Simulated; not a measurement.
# V_S in Li₉S₃N by LDA and PBEsol

An S vacancy (V_S) in Li₉S₃N (Pm3̄m), in a supercell of 104 atoms, run with LDA and with PBEsol, both on PBEsol geometries, the first with 1 × 1 × 1 k-points, the second with 2 × 2 × 2 k-points. Chemical potentials are those of the pure elements in each functional. For S this is the S-rich limit, where the defect costs the most; other conditions shift all charge states alike. Each panel has its own valence edge at zero. The table lists the levels that lie inside the gap in both.

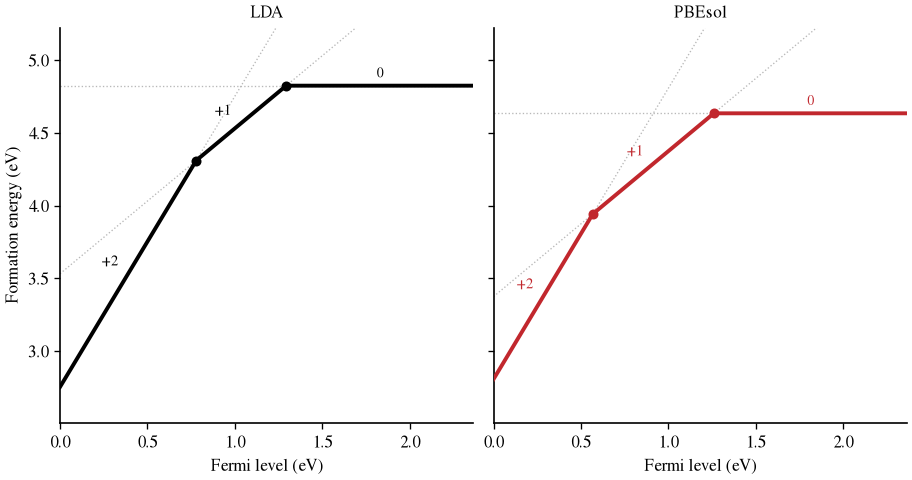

```
level above the valence edge (eV)   LDA  PBEsol
                         ε(+2/+1)  0.78    0.57
                          ε(+1/0)  1.29    1.26
                              gap  2.36    2.37
```

The gap goes from 2.36 to 2.37 eV. Through the gap the lowest state goes +2 → +1 → 0 in both. Of the levels inside both gaps, counted from each one's valence edge, ε(+2/+1) moves the most, down by 0.21 eV. The k-points differ too, so differences of a tenth of an eV needn't come from the functional. Charge states from +2 to −1 were run. Charges whose carriers would sit in a band of the host aren't drawn. Dotted lines continue the other charge states. The host's structure is taken as given; whether Li₉S₃N has it at room conditions isn't tested.

Values given without a source come from calculations.

Wall times in the study that this comes from, which may hold more runs than are used here, all on 4 threads of Intel Xeon 6975P-C (Granite Rapids), shared host:

| run | level | formula | atoms | charge | k-mesh | cutoff | runs | wall time |
| --- | --- | --- | --- | --- | --- | --- | --- | --- |
| relaxation of atoms | PBEsol, spin-polarised | Li72S23N8 | 103 | -1 to +1 | 1×1×1 | 420 eV | 2 | 1.8 to 1.9 min each |
| relaxation of atoms | PBEsol | Li72S23N8 | 103 | 0 to +2 | 1×1×1 | 420 eV | 2 | 51 to 67 s each |
| relaxation of atoms | PBEsol | Li9S3N | 13 in the unit cell | 0 | 1×1×1 | 420 eV | 1 | 15 s |
| SCF and bands | PBEsol | Li9S3N | 13 | 0 | 5×5×5 | 420 eV | 2 | 3.2 to 3.8 s each |
| SCF and fields at the nuclei, from a saved state | PBEsol, spin-polarised | Li72S23N8 | 103 | -1 to +1 | 2×2×2 | 420 eV | 2 | 3.6 to 4.9 min each |
| SCF, from a saved state | PBEsol | Li72S23N8 | 103 | 0 to +2 | 2×2×2 | 420 eV | 5 | 56 s to 1.7 min each |
| SCF | PBEsol | Li9S3N | 104 | 0 | 2×2×2 | 420 eV | 1 | 11 s |
| place-levels (post-processing) | PBEsol | Li72S23N8 | 103 | 0 | – | – | 1 | 0.48 s |
| SCF | LDA, spin-polarised | Li72S23N8 | 103 | -1 to +1 | 1×1×1 | 420 eV | 2 | 37 to 41 s each |
| SCF | LDA | Li72S23N8 | 103 | 0 to +2 | 1×1×1 | 420 eV | 2 | 13 to 14 s each |
| SCF | LDA | Li9S3N | 104 | 0 | 1×1×1 | 420 eV | 1 | 9.3 s |
| SCF and bands | LDA | Li9S3N | 13 | 0 | 5×5×5 | 420 eV | 1 | 2.6 s |
| place-levels (post-processing) | LDA | Li72S23N8 | 103 | 0 | – | – | 1 | 0.26 s |

Each time is that of one step. Some steps read the files of earlier runs, which need not all be listed here.
